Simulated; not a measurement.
## Run report: AlGaAs₂, single-point calculation

The run: single-point calculation of AlGaAs₂ (R3m, 8 atoms in the cell). Method and program: DFT LDA, scalar-relativistic, plane waves, PAW, PAW set soft_1, no spin polarisation.

The structure derives from a Materials Project entry. Figures and captions count atoms from 1; the log counts them from 0 in places.

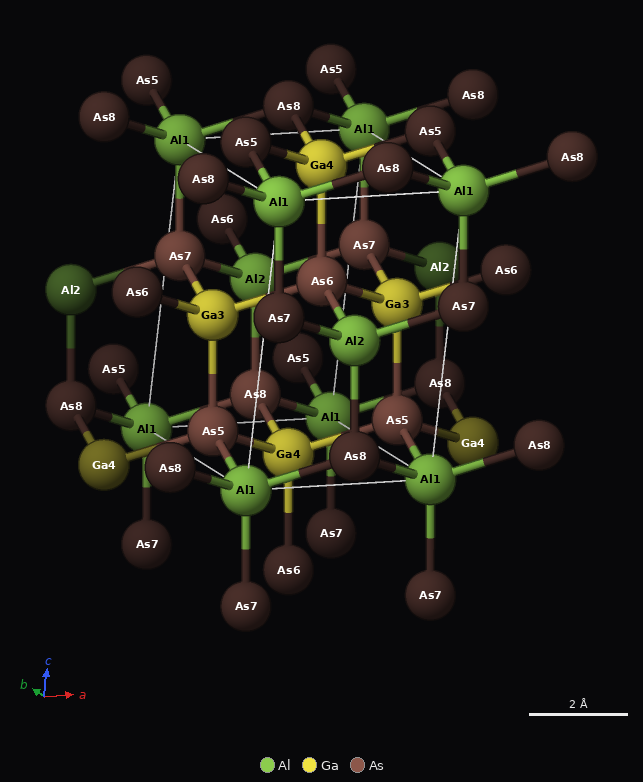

**Figure 1.** The structure as given in the input (ball-and-stick view of the cell of the calculation, seen slightly off an axis; neighbours outside the cell are drawn fainter; atoms are numbered from 1 in the order of the input). An atom can appear more than once, as a periodic image.

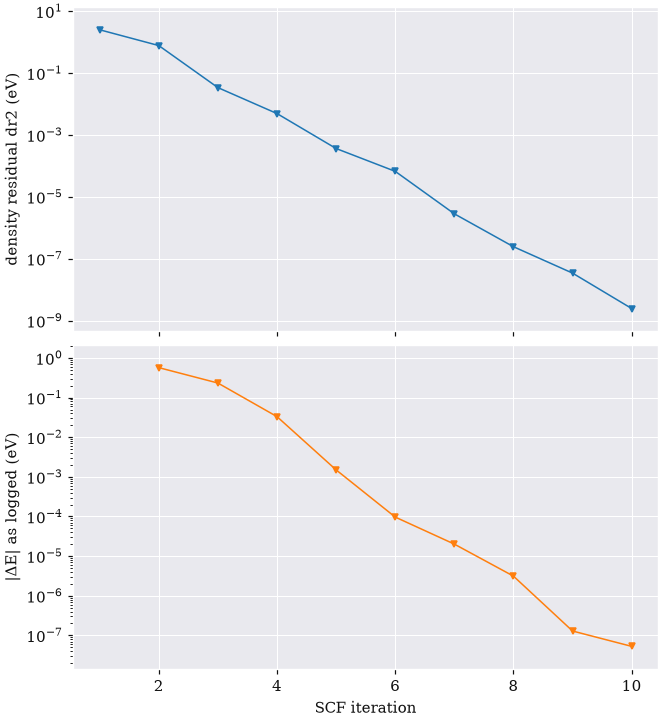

**Figure 2.** Convergence of the self-consistent field: density residual dr2 and size of the energy change against the SCF iteration. The residual falls at every step.

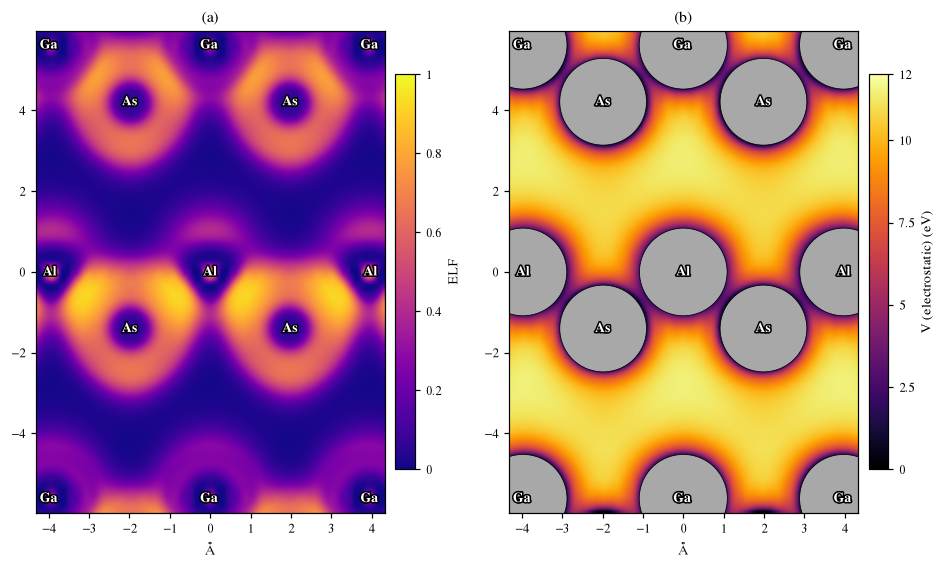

**Figure 3.** (a) electron localisation function; (b) electrostatic potential (local pseudopotential plus Hartree) felt by an electron on the (011) plane of the calculation cell. Grey discs, where drawn, cover atomic cores. Ga–As (2.43 Å): the ELF peaks at about 0.80 between the atoms, as expected for localised, shared-pair bonding. Outside the cores the potential energy rises away from the atoms and is highest about 2.4 Å from the nearest atoms; outside the discs it spans about 11 eV, and its zero is arbitrary. The fields are those of the smooth PAW valence density.

These pictures come from the run below.

**Input file**
```yaml
crystal:
  lattice:
    - [1.9859155524, 3.4397066363, 0.0]
    - [-1.9859155524, 1.1465688788, 6.4853043226]
    - [5.9577466573, -3.4397066363, 0.0]
  atoms:
    - { symbol: Al, position: [0.0, 0.9991920907, 0.9997306969] }
    - { symbol: Al, position: [0.5, 0.9991920907, 0.4997306969] }
    - { symbol: Ga, position: [0.0, 0.5005441626, 0.5001813875] }
    - { symbol: Ga, position: [0.5, 0.5005441626, 0.0001813875] }
    - { symbol: As, position: [0.0, 0.3751921344, 0.1250640448] }
    - { symbol: As, position: [0.5, 0.3751921344, 0.6250640448] }
    - { symbol: As, position: [0.0, 0.8750746123, 0.6250248708] }
    - { symbol: As, position: [0.5, 0.8750746123, 0.1250248708] }
basis:
  ecutwfc: 420
kpoints:
  mp_grid: { grid: [8, 4, 4] }
hamiltonian:
  xc: lda
  pseudopotentials: { kind: paw, paw: { folder: soft_1 } }
scf:
  occupations: { method: gaussian, width: 0.05 }
output:
  forces: true
  stress: true
  eigenvalues: true
  write_density: true
  write_potential: true
  elf: true
  volumetric_format: npy
```

Command:
```bash
dft run input.yaml --threads 2 --pin off --max-ram 4096MiB --backend cpu --events-out ev --progress --plain --runs-dir out
```

**Output**
```
Warning: [file] the record states the generating functional pbe (its physics header spells it `PBE`), which answers neither for hamiltonian.xc's functional nor for the lda family's — results may be inconsistent (PPs are generated against a specific XC)
Warning: [file] the record states the generating functional pbe (its physics header spells it `PBE`), which answers neither for hamiltonian.xc's functional nor for the lda family's — results may be inconsistent (PPs are generated against a specific XC)
Warning: [file] the record states the generating functional pbe (its physics header spells it `PBE`), which answers neither for hamiltonian.xc's functional nor for the lda family's — results may be inconsistent (PPs are generated against a specific XC)
Engine: dft, aarch64-unknown-linux-gnu
Pseudopotentials: kind: paw
Pseudopotential: Al, paw, valence charge 3, recommended cutoff 420 eV (normal), [file]
Pseudopotential: Ga, paw, valence charge 13, recommended cutoff 420 eV (normal), [file]
Pseudopotential: As, paw, valence charge 15, recommended cutoff 420 eV (normal), [file]
Functional definition: SPW92
  exchange = slater_x
  correlation = pw_c
Crystal: 8 atoms, lattice volume = 177.204 Å³
Basis set: ecut = 420 eV, 3463 PW (Γ)
Bands: 56, of which v1, the nominal top of the filled ones, is band 46 counted from 1 (45 counted from 0)
Symmetry: 4 space group operations
Space group: R3m (ITA 160), of the structure as read, at distance tolerance 5.6e-5 Å
k-points: 50 of 128 (time reversal used)
Non-local potential: Al, projectors of the file, l = 0: 2, l = 1: 2, l = 2: 1
Non-local potential: Ga, projectors of the file, l = 0: 2, l = 1: 2, l = 2: 3, l = 3: 1
Non-local potential: As, projectors of the file, l = 0: 2, l = 1: 2, l = 2: 3, l = 3: 1
PAW form: soft (Blöchl's): semilocal exchange-correlation on the pseudo side does not see the compensation charge
PAW frozen core: Al, regenerated for the run's functional, and the local potential with it (the file was generated under x = pbe(κ = 0.804, μ = 0.2195149727645171), c = pbe(β = 0.06672455060314922))
PAW frozen core: Ga, regenerated for the run's functional, and the local potential with it (the file was generated under x = pbe(κ = 0.804, μ = 0.2195149727645171), c = pbe(β = 0.06672455060314922))
PAW frozen core: As, regenerated for the run's functional, and the local potential with it (the file was generated under x = pbe(κ = 0.804, μ = 0.2195149727645171), c = pbe(β = 0.06672455060314922))
PAW one-centre angular grid: Al, 110 points (default); XC on 64 Gauss nodes
PAW one-centre angular grid: Ga, 590 points (default); XC on 64 Gauss nodes
PAW one-centre angular grid: As, 590 points (default); XC on 64 Gauss nodes
Initial density: superposition of atomic densities (chi_scale 0.1, normalization cell, long waves kept (reshape's long-wave potential 0.03 eV rms))
Initial wavefunctions: pseudopotential atomic-orbital guess
Functional: x = slater, c = lda
SCF iter   1: F=—  HF=-27538.403464 eV  |F-HF|=—  |Δ(HF+E_count)|=         —  Δρ=4.22e-2  dr2=2.50e0  ethr=3.10e-3  ⟨swp⟩=6.9  Hψ=10858  notcnv=0
preconditioner: auto → Resta (q_TF=auto, 2.446 Å⁻¹)  ε∞=3.4  [insulator: Δε(μ)=1.021 eV  Ē_g=13.026 eV  σ=0.050 eV  W_gap=1.00  n_scr=48 (ndim 8)  ℏωp=20.1 eV  f_vac=0.000  D(μ)=0.00/eV (n_scr^D=0)  ε∞_Penn≈3.4]
SCF iter   2: F=—  HF=-27537.833735 eV  |F-HF|=—  |Δ(HF+E_count)|=   5.70e-1  Δρ=2.24e-2  dr2=7.73e-1  ethr=2.72e-3  ⟨swp⟩=2.0  Hψ=3542  notcnv=0  defer=208
SCF iter   3: F=—  HF=-27537.600282 eV  |F-HF|=—  |Δ(HF+E_count)|=   2.33e-1  Δρ=4.50e-3  dr2=3.39e-2  ethr=8.40e-4  ⟨swp⟩=2.0  Hψ=4186  notcnv=0  defer=208
SCF iter   4: F=—  HF=-27537.567206 eV  |F-HF|=—  |Δ(HF+E_count)|=   3.31e-2  Δρ=1.83e-3  dr2=4.92e-3  ethr=3.68e-5  ⟨swp⟩=2.0  Hψ=4700  notcnv=0  defer=208
SCF iter   5: F=—  HF=-27537.568705 eV  |F-HF|=—  |Δ(HF+E_count)|=   1.50e-3  Δρ=4.23e-4  dr2=3.65e-4  ethr=5.35e-6  ⟨swp⟩=3.0  Hψ=5406  notcnv=0  defer=208
SCF iter   6: F=—  HF=-27537.568608 eV  |F-HF|=—  |Δ(HF+E_count)|=   9.67e-5  Δρ=2.12e-4  dr2=6.69e-5  ethr=3.96e-7  ⟨swp⟩=2.0  Hψ=4892  notcnv=0  defer=208
SCF iter   7: F=—  HF=-27537.568588 eV  |F-HF|=—  |Δ(HF+E_count)|=   2.01e-5  Δρ=5.05e-5  dr2=2.84e-6  ethr=7.27e-8  ⟨swp⟩=2.0  Hψ=4487  notcnv=0  defer=208
SCF iter   8: F=—  HF=-27537.568591 eV  |F-HF|=—  |Δ(HF+E_count)|=   3.13e-6  Δρ=1.22e-5  dr2=2.46e-7  ethr=3.09e-9  ⟨swp⟩=2.0  Hψ=4098  notcnv=0  defer=208
SCF iter   9: F=—  HF=-27537.568591 eV  |F-HF|=—  |Δ(HF+E_count)|=   1.29e-7  Δρ=3.41e-6  dr2=3.45e-8  ethr=1.09e-10  ⟨swp⟩=14.8  Hψ=23813  notcnv=0
SCF iter  10: F=-27537.568591 eV  HF=-27537.568591 eV  |F-HF|=1.13e-9  |Δ(HF+E_count)|=   5.29e-8  Δρ=1.23e-6  dr2=2.48e-9  ethr=3.75e-11  ⟨swp⟩=8.3  Hψ=18596  notcnv=0
SCF 1 converged in 10 iterations: F = -27537.568591 eV  dr2 = 2.48e-9
  greatest PAW one-centre occupation: 0.999 electrons in one spin orbital (limit 2), on the As atom at site 5 (counted from 0), in its partial waves of l = 2
SCF converged after 10 iterations
Free energy (F): -27537.568591 eV
Harris-Foulkes:  -27537.568591 eV  (|F-HF|=1.13e-9)
Internal energy: -27537.568591 eV  (E = F + TS)
E sigma→0 (E₀):  -27537.568591 eV
Fermi energy:    7.434455 eV
--- Per-component energies (eV) ---
  E_band       = -1209.410116
  E_kinetic    = 666.238014
  E_local      = -12729.840237  (includes V_loc(G=0)·N_el)
  E_nonlocal   = -1719.665385
  E_hartree    = 7172.311645
  E_xc         = -483.642497
  E_vxc        = -470.190469  (∫ρ·V_xc dr)
  E_paw        = -12450.626376  (= ΣΔE_a)
  E_vpaw       = -1300.575071  (= ΣTr[D̂ρ^β])
  E_aug_tail   = -0.000424  (compensation charges beyond the density's cutoff)
  E_ewald      = -8004.212643
  E_core_change = 11.869312  (= ΣΔE_core)
  E_smearing   = -0.000000  (= −TS)
  E_closure    = -0.000000  (closes the sum)
  Σ components = -27537.568591   (vs F -27537.568591, Δ=0.00e0)
--- Forces (eV/Å), atoms counted from 1 ---
  atom   1  Al    -0.00095455     0.00055111     0.00230445
  atom   2  Al    -0.00095455     0.00055111     0.00230445
  atom   3  Ga    -0.00281274     0.00162394     0.00015701
  atom   4  Ga    -0.00281274     0.00162394     0.00015701
  atom   5  As     0.00308616    -0.00178180     0.00082023
  atom   6  As     0.00308616    -0.00178180     0.00082023
  atom   7  As     0.00068153    -0.00039348    -0.00328104
  atom   8  As     0.00068153    -0.00039348    -0.00328104
  max |Σ_I F_I| component: 1.30e-6 eV/Å
--- Stress (GPa, compression-positive) ---
       -0.004044       0.010698       0.008616
        0.010698       0.008309      -0.004975
        0.008616      -0.004975      -0.002718
  P = ⅓ Tr σ = 0.0005 GPa (0.005 kbar)
--- Band table (eV; the first three rows and the last of 50) ---
  k-point 0: bands = ["-28.0261", "-28.0260", "-28.0260", "-28.0245", "-28.0024", "-28.0016", "-28.0011", "-28.0006", "-28.0006", "-28.0006", "-27.8629", "-27.8620", "-27.8505", "-27.8500", "-27.8500", "-27.8500", "-27.8319", "-27.8319", "-27.8319", "-27.8304", "-7.8047", "-7.7749", "-7.7233", "-7.7192", "-7.7191", "-7.6943", "-7.6639", "-7.6500", "-7.6498", "-7.6424", "-5.5050", "-3.8559", "-3.8351", "-3.1858", "0.3522", "0.7495", "1.1639", "4.5072", "4.5101", "5.9735", "5.9738", "5.9874", "5.9911", "6.9778", "7.0028", "7.0031", "7.8640", "8.2147", "8.3521", "8.9103", "9.1164", "10.9870", "10.9908", "10.9910", "11.6169", "11.6187"]
  k-point 1: bands = ["-28.0261", "-28.0260", "-28.0258", "-28.0247", "-28.0023", "-28.0017", "-28.0010", "-28.0007", "-28.0006", "-28.0006", "-27.8627", "-27.8621", "-27.8504", "-27.8500", "-27.8500", "-27.8500", "-27.8320", "-27.8319", "-27.8317", "-27.8306", "-7.7980", "-7.7756", "-7.7254", "-7.7240", "-7.7149", "-7.6971", "-7.6621", "-7.6523", "-7.6495", "-7.6444", "-5.3322", "-4.2105", "-3.7678", "-3.3212", "0.8127", "0.9234", "1.6718", "4.0398", "4.6704", "4.9632", "5.2882", "5.6823", "6.0979", "6.0998", "6.7902", "6.7944", "8.4423", "8.7913", "8.9236", "9.7053", "9.8760", "11.2624", "11.3107", "11.3177", "11.4807", "11.7094"]
  k-point 2: bands = ["-28.0261", "-28.0261", "-28.0253", "-28.0253", "-28.0020", "-28.0020", "-28.0009", "-28.0009", "-28.0006", "-28.0006", "-27.8624", "-27.8624", "-27.8502", "-27.8502", "-27.8500", "-27.8500", "-27.8319", "-27.8319", "-27.8311", "-27.8311", "-7.7837", "-7.7837", "-7.7282", "-7.7282", "-7.7052", "-7.7052", "-7.6575", "-7.6575", "-7.6478", "-7.6478", "-4.8498", "-4.8498", "-3.5751", "-3.5751", "1.1857", "1.1857", "3.1871", "3.1871", "3.9269", "3.9269", "5.1181", "5.1181", "6.4025", "6.4025", "6.4026", "6.4026", "8.8331", "8.8331", "9.4259", "9.4259", "11.7189", "11.7189", "11.7396", "11.7396", "11.9522", "11.9522"]
  k-point 49: bands = ["-28.0262", "-28.0262", "-28.0245", "-28.0245", "-28.0016", "-28.0016", "-28.0011", "-28.0011", "-28.0006", "-28.0006", "-27.8620", "-27.8620", "-27.8505", "-27.8505", "-27.8500", "-27.8500", "-27.8319", "-27.8319", "-27.8304", "-27.8304", "-7.8048", "-7.8048", "-7.7233", "-7.7233", "-7.6942", "-7.6942", "-7.6637", "-7.6637", "-7.6425", "-7.6425", "-3.8558", "-3.8558", "-3.1857", "-3.1857", "0.3520", "0.3520", "1.1638", "1.1638", "4.5072", "4.5072", "4.5100", "4.5100", "5.9874", "5.9874", "5.9913", "5.9913", "8.2147", "8.2147", "8.3523", "8.3523", "9.1165", "9.1165", "11.6169", "11.6169", "11.6412", "11.6412"]
```

**Summary**

- outcome: converged
- space group (tolerance 0.01 Å): R3m (160)
- electrons treated: 92
- free energy: −27537.5686 eV
- Fermi energy: 7.434 eV
- gap on the k-point mesh: 0.86 eV
- pressure: 0.00 GPa
- largest force (length of the vector): 0.004 eV/Å
- hardware: 2 threads of Arm Neoverse N1, 98 GiB of memory available, shared host
- wall time: 84 s (CPU time 2.8 min)
- peak memory: 0.61 GiB

The program warns: the PAW datasets were made with another functional.
